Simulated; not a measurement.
# CsPb2Cl5 (I4/mcm): band gap by G0W0 on LDA, part 2 of 3

Wanted: the gap of CsPb2Cl5 (I4/mcm) with a many-body correction, and the time that it takes.

LDA, then G0W0 on it, plane waves, PAW. Known limits of the many-body steps: finite bands, screening cutoff and k mesh; no spin-orbit coupling in G0W0; screening cutoff under 40 eV in some runs.

So far. Step 2 (Bands along the symmetry lines): Over mesh and path the gap is 3.585 eV, from k = (-0.261, 0.261, 0.261) to k = (0.500, 0.500, -0.500). The least direct gap found is 3.753 eV, at k = (0.000, 0.000, 0.350). On the 4×4×4 mesh alone the same run gives 3.587 eV, so that mesh misses an edge of LDA: 3.587 − 3.585 = +0.002 eV.

## (3) One-shot GW

G0W0 replaces the xc potential by a self-energy built once from the orbitals of the start. Levels are corrected in the window of bands that the input names, at points of the mesh.

This step: G0W0 on LDA, plane waves, PAW.

Contents of input.yaml:

```yaml
crystal:
  lattice:
    - [-4.0535, 4.0535, 7.349]
    - [4.0535, -4.0535, 7.349]
    - [4.0535, 4.0535, -7.349]
  atoms:
    - { symbol: Cs, position: [0.25, 0.25, 0.0] }
    - { symbol: Cs, position: [0.75, 0.75, 0.0] }
    - { symbol: Pb, position: [0.33162, 0.16838, 0.5] }
    - { symbol: Pb, position: [0.16838, 0.66838, 0.83676] }
    - { symbol: Pb, position: [0.66838, 0.83162, 0.5] }
    - { symbol: Pb, position: [0.83162, 0.33162, 0.16324] }
    - { symbol: Cl, position: [0.2805, 0.4707, 0.5] }
    - { symbol: Cl, position: [0.4707, 0.9707, 0.1902] }
    - { symbol: Cl, position: [0.9707, 0.7805, 0.5] }
    - { symbol: Cl, position: [0.7805, 0.2805, 0.8098] }
    - { symbol: Cl, position: [0.2195, 0.7195, 0.1902] }
    - { symbol: Cl, position: [0.0293, 0.2195, 0.5] }
    - { symbol: Cl, position: [0.5293, 0.0293, 0.8098] }
    - { symbol: Cl, position: [0.7195, 0.5293, 0.5] }
    - { symbol: Cl, position: [0.0, 0.0, 0.0] }
    - { symbol: Cl, position: [0.5, 0.5, 0.0] }
kpoints:
  mp_grid: { grid: [4, 4, 4] }
hamiltonian:
  xc: lda
scf:
  occupations: { method: fixed }
gw:
  n_empty_bands: 1096
  ecut_chi: 100.0
  qp_bands: [v4, c4]
  qp_kpoints: band_edges
  screening: { model: contour_deformation }
```

Launch:

```sh
$ dft run input.yaml --threads 3 --pin off --max-ram 92160MiB --backend cuda --events-out ev --progress --plain --runs-dir out --devices 1 --max-vram 13GiB  # rebuilt from the run's record
```

Numbers of over 12 decimals in the logs are rounded to 6 here.

What it wrote:

```text
GPUs: using 1 of 1 available (devices: 1).
[...]
GPU FFT provider: cuFFT
GPU libraries: cuBLAS 13.8.2, cuFFT 12.4.0, cuSOLVER 12.3.4
Crystal: 16 atoms, lattice volume = 483.002 Å³
Basis set: ecut = 420 eV, 9485 PW (Γ)
Bands: 88, of which v1, the nominal top of the filled ones, is band 72 counted from 1 (71 counted from 0)
Symmetry: 16 space group operations
[...]
k-points: 13 of 64
[...]
GPU buffer pool allocated for 262144 grid points (all kernels)
[...]
SCF iter   1: F=—  HF=-67881.798885 eV  |F-HF|=—  |Δ(HF+E_count)|=         —  Δρ=6.27e-3  dr2=2.32e-1  ethr=1.77e-3  ⟨swp⟩=5.0  Hψ=4248  notcnv=0  defer=168
[...]
SCF iter   7: F=-67881.723519 eV  HF=-67881.723519 eV  |F-HF|=1.06e-8  |Δ(HF+E_count)|=   2.92e-8  Δρ=2.45e-6  dr2=3.76e-8  ethr=6.94e-11  ⟨swp⟩=14.2  Hψ=6890  notcnv=0
SCF 1 converged in 7 iterations: F = -67881.723519 eV  dr2 = 3.76e-8
[...]
NSCF: frozen V_eff on 13 k-points
the band table was solved once the SCF had ended and its energy, with any forces and stress, was formed, with the checks that follow a solve (4685 applications of the Hamiltonian). They found nothing against the state; the energy, forces and stress were not computed again (output.eigenvalues in the input reference)
[...]
G₀W₀ screening: q 1/13
[... further progress lines ...]
[...]
SCF converged after 7 iterations
Free energy (F): -67881.723519 eV
[...]
Internal energy: -67881.723519 eV  (E = F + TS)
E sigma→0 (E₀):  -67881.723519 eV
Fermi energy:    3.198554 eV
[...]
--- Band table (eV; the first three rows and the last of 13) ---
  k-point 0: bands = [... 68 lower, 2.6607, 2.6728, 2.9403, 2.9403, 6.8191, 7.1619, 7.2694, 7.4374, ... 12 higher]
  k-point 1: bands = [... 68 lower, 2.6440, 2.8262, 2.9254, 3.1012, 6.9307, 7.2850, 7.3761, 7.7002, ... 12 higher]
  k-point 2: bands = [... 68 lower, 2.9297, 2.9498, 2.9747, 3.0652, 6.8774, 6.8953, 7.4850, 7.5310, ... 12 higher]
  k-point 12: bands = [... 68 lower, 2.7629, 2.8870, 2.9604, 2.9604, 6.7854, 6.8629, 7.0178, 7.4014, ... 12 higher]
--- G₀W₀: contour deformation, 6 samples at zero and on the imaginary axis and 2 off it, 64 q-points, 1096 empty bands' worth ---
  eigenvalues of the whole cell's RPA ε∞ on this k-mesh (on a slab, of 1 + 4πα/V) = 3.1742, 4.2171, 4.2171; static W/v taken at q = 0 is 0.258709
  bands read: the sum over 1168 bands ends inside a degenerate multiplet in 1 slot, whose members it reads at an even weight; the widest, k=0: bands 1168 to 1169 (counted from 1) at 1/2 each
  gw.qp_kpoints: band_edges: 13 of 13 stored k-points solved, in 1 pass; an edge of the gap read off the rows below is read off those points alone
    ik  band        ε_KS         Σx   Σc(E_QP)       V_xc       Z   E_QP_lin       E_QP  E_QP is
     0    69      2.6607   -19.6531     2.3447   -16.5194  0.7579     1.8605     1.8716  root
     0    70      2.6728   -20.8204     3.1821   -16.6858  0.7483     1.7029     1.7203  root
     0    71      2.9403   -20.0517     2.2373   -17.0381  0.7637     2.1544     2.1641  root
     0    72      2.9403   -20.0517     2.2373   -17.0381  0.7637     2.1544     2.1641  root
     0    73      6.8191    -8.0599    -3.5239   -12.5573  0.8130     7.8036     7.7925  root
     0    74      7.1619    -9.7513    -3.4035   -14.1082  0.8029     8.1259     8.1154  root
     0    75      7.2694    -8.2024    -3.5230   -12.6478  0.8089     8.2023     8.1918  root
     0    76      7.4374    -9.4114    -3.4007   -13.7465  0.8042     8.3819     8.3718  root
     1    69      2.6440   -19.8269     2.3791   -16.6457  0.7585     1.8304     1.8419  root
     1    70      2.8262   -19.9384     2.3060   -16.8573  0.7611     2.0410     2.0510  root
     1    71      2.9254   -20.1067     2.3240   -16.9965  0.7614     2.1290     2.1392  root
     1    72      3.1012   -20.1259     2.2313   -17.1407  0.7631     2.3384     2.3473  root
     1    73      6.9307    -8.9067    -3.4337   -13.2898  0.8086     7.8903     7.8800  root
     1    74      7.2850    -8.7333    -3.4389   -13.1016  0.8084     8.2244     8.2144  root
     1    75      7.3761    -8.1457    -3.5226   -12.6036  0.8084     8.3221     8.3113  root
     1    76      7.7002    -9.5779    -3.4952   -14.0402  0.8007     8.6789     8.6673  root
     2    69      2.9297   -20.1719     2.3756   -17.0032  0.7601     2.1262     2.1367  root
     2    70      2.9498   -20.1100     2.3162   -17.0199  0.7606     2.1661     2.1760  root
     2    71      2.9747   -19.9726     2.1077   -17.1366  0.7654     2.2382     2.2465  root
     2    72      3.0652   -20.1461     2.1128   -17.3114  0.7649     2.3354     2.3434  root
     2    73      6.8774    -9.0123    -3.4145   -13.3643  0.8088     7.8247     7.8149  root
     2    74      6.8953    -9.0104    -3.4086   -13.3563  0.8085     7.8425     7.8326  root
     2    75      7.4850    -8.6630    -3.4470   -13.0323  0.8090     8.4173     8.4073  root
     2    76      7.5310    -8.1049    -3.5077   -12.5570  0.8079     8.4865     8.4755  root
     3    69      2.7212   -20.1952     2.5379   -16.8310  0.7560     1.8826     1.8949  root
     3    70      2.7432   -20.2501     2.5776   -16.8355  0.7570     1.8939     1.9063  root
     3    71      2.9827   -20.0753     2.2860   -17.0243  0.7613     2.2082     2.2177  root
     3    72      3.0321   -20.0123     2.1943   -17.0625  0.7638     2.2675     2.2765  root
     3    73      7.1182    -8.4186    -3.5406   -12.9354  0.8091     8.1061     8.0945  root
     3    74      7.2589    -8.0443    -3.5029   -12.4676  0.8102     8.1896     8.1793  root
     3    75      7.2810    -9.4688    -3.4481   -13.8701  0.8035     8.2450     8.2342  root
     3    76      7.5140    -9.4035    -3.4552   -13.8133  0.8033     8.4794     8.4685  root
     4    69      2.7089   -19.9299     2.3694   -16.7661  0.7594     1.9037     1.9146  root
     4    70      2.8021   -20.2049     2.4205   -16.9840  0.7590     1.9908     2.0018  root
     4    71      3.1105   -20.2027     2.2199   -17.2340  0.7631     2.3529     2.3616  root
     4    72      3.1531   -20.3120     2.2249   -17.3398  0.7631     2.3970     2.4057  root
     4    73      7.0361    -8.8629    -3.4287   -13.2261  0.8087     7.9805     7.9706  root
     4    74      7.1073    -9.0663    -3.4561   -13.4693  0.8067     8.0646     8.0541  root
     4    75      7.5305    -8.2678    -3.5095   -12.7201  0.8069     8.4845     8.4734  root
     4    76      7.6143    -8.4944    -3.5345   -12.9828  0.8049     8.5799     8.5682  root
[...]
11    73      6.9559    -8.9956    -3.4374   -13.3849  0.8080     7.9182     7.9078  root
    11    74      7.1900    -7.9312    -3.4641   -12.2984  0.8120     8.1027     8.0930  root
    11    75      7.2616    -8.9220    -3.4109   -13.2538  0.8076     8.1923     8.1825  root
    11    76      7.7774    -9.6969    -3.5076   -14.1810  0.7997     8.7659     8.7539  root
    12    69      2.7629   -21.0248     3.1742   -16.9021  0.7485     1.7976     1.8146  root
    12    70      2.8870   -20.2725     2.3727   -17.1100  0.7602     2.0868     2.0972  root
    12    71      2.9604   -20.0205     2.2263   -17.0278  0.7631     2.1845     2.1940  root
    12    72      2.9604   -20.0205     2.2263   -17.0278  0.7631     2.1845     2.1940  root
    12    73      6.7854    -7.9785    -3.5115   -12.4595  0.8138     7.7657     7.7549  root
    12    74      6.8629    -7.6008    -3.4331   -11.9068  0.8168     7.7443     7.7357  root
    12    75      7.0178    -9.1784    -3.4135   -13.5423  0.8072     7.9784     7.9681  root
    12    76      7.4014    -9.4347    -3.3433   -13.6924  0.8049     8.3253     8.3159  root
```

Wall time 5.7 min (1 × NVIDIA H100 80GB HBM3 (shared by 6 runs) with 3 threads of AMD EPYC 7R13 (Zen 3), shared host); peak memory 6.7 GiB.

Numbers from this step:

| Item | Value |
| --- | --- |
| bands summed | 1168 |
| RPA ε∞ on this mesh (eigenvalues) | 3.174, 4.217, 4.217 |
| plane waves in the screening matrix | 1079 |
| q-points in the mesh | 64 |
| G0W0 gap over the corrected points | 5.275 eV |
| k of the valence top | 0.25, -0.25, -0.5 |
| k of the conduction bottom | -0.5, -0.5, -0.5 |
| starting gap on the mesh | 3.587 eV |
| Z at the valence top | 0.7637 |
| Z at the conduction bottom | 0.8168 |
| least direct G0W0 gap over the corrected points | 5.447 eV |

Over all 13 irreducible mesh points the G0W0 gap is 5.275 eV, from k = (0.250, -0.250, -0.500) to k = (-0.500, -0.500, -0.500). The LDA gap of this run on the mesh is 3.587 eV. Other states bound it: the two that bound the G0W0 gap lie 3.664 eV apart in LDA, so state for state the correction is 5.275 − 3.664 = +1.611 eV, while gap against gap it is 5.275 − 3.587 = +1.688 eV.

Labels follow the order of the start: v1 is the top filled band, c1 the lowest empty one; levels that stay degenerate share a row, the window can cut a multiplet, doubted levels are not marked in this list, bands outside the window were not corrected, and the list may be a part of the corrected levels. Levels before and after the correction, in eV, zero at the valence-band top of each column:

|  | conduction bottom | valence top |
| --- | --- | --- |
| Kohn-Sham | 3.59 | 0.00 |
| G0W0 | 5.27 | 0.00 |

```
                            level  occupation  energy (eV)
Kohn-Sham    (0.25 -0.25 -0.5) v3           2       -0.257
Kohn-Sham    (0.25 -0.25 -0.5) v2           2       -0.236
Kohn-Sham    (0.25 -0.25 -0.5) v1           2        0.000
Kohn-Sham    (0.25 -0.25 -0.5) c1           0        3.757
Kohn-Sham    (0.25 -0.25 -0.5) c2           0        3.991
Kohn-Sham    (0.25 -0.25 -0.5) c3           0        4.063
Kohn-Sham     (-0.5 -0.5 -0.5) v3           2       -0.312
Kohn-Sham  (-0.5 -0.5 -0.5) v2-v1           2       -0.238
Kohn-Sham     (-0.5 -0.5 -0.5) c1           0        3.587
Kohn-Sham     (-0.5 -0.5 -0.5) c2           0        3.664
Kohn-Sham     (-0.5 -0.5 -0.5) c3           0        3.819
     G0W0    (0.25 -0.25 -0.5) v3           2       -0.286
     G0W0    (0.25 -0.25 -0.5) v2           2       -0.279
     G0W0    (0.25 -0.25 -0.5) v1           2        0.000
     G0W0    (0.25 -0.25 -0.5) c1           0        5.447
     G0W0    (0.25 -0.25 -0.5) c2           0        5.632
     G0W0    (0.25 -0.25 -0.5) c3           0        5.722
     G0W0     (-0.5 -0.5 -0.5) v3           2       -0.364
     G0W0  (-0.5 -0.5 -0.5) v2-v1           2       -0.267
     G0W0     (-0.5 -0.5 -0.5) c1           0        5.294
     G0W0     (-0.5 -0.5 -0.5) c2           0        5.275
     G0W0     (-0.5 -0.5 -0.5) c3           0        5.507
```

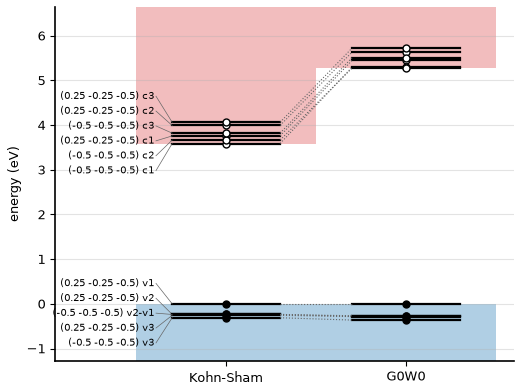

Levels before and after the correction. Shaded: valence and conduction bands. Filled marks are occupied levels, open marks empty ones.

The parts of the quasiparticle energy for the two states that bound the G0W0 gap, in eV on the run's own scale (QP = start + Σx + Σc − Vxc, with Σc at the quasiparticle energy):

```
             edge                         k  band  start       Σx      Σc      Vxc      Z     QP
      valence top   (0.250, -0.250, -0.500)    72  3.199  −20.311   2.180  −17.393  0.764  2.461
conduction bottom  (-0.500, -0.500, -0.500)    74  6.863   −7.601  −3.433  −11.907  0.817  7.736
```

(Part 2 of 3 ends here.)

[Paths, hosts, dates, memory and timing lines, banners, echoed tables and standing remarks are left out of the program output.]

[Logs are printed without paths, hosts, clocks, repeated set-up lines and the standing remarks that a program may print on its own settings, such as how far it seeks lower states.]

[Runs of the session that timed out or met a known fault of the program may be left out.]

[Cells called generated may have been cut or substituted from an entry of the Crystallography Open Database or the Materials Project.]

[Hosts, paths, dates, database ids (printed as entryN), source tags and the programs' standing remarks are cut or masked in the printed files.]

[Where an RPA ε∞ is given, it is that of the G0W0 mesh and is not shown converged in it. Names of k-points follow the symmetry that the program found, which can be lower than the space group named. Band edges on a path are those of the sampled points; other points can move an edge, and change direct to indirect where valleys lie close.]

[Hybrid gaps are those of their k-mesh and are not shown converged in it.]
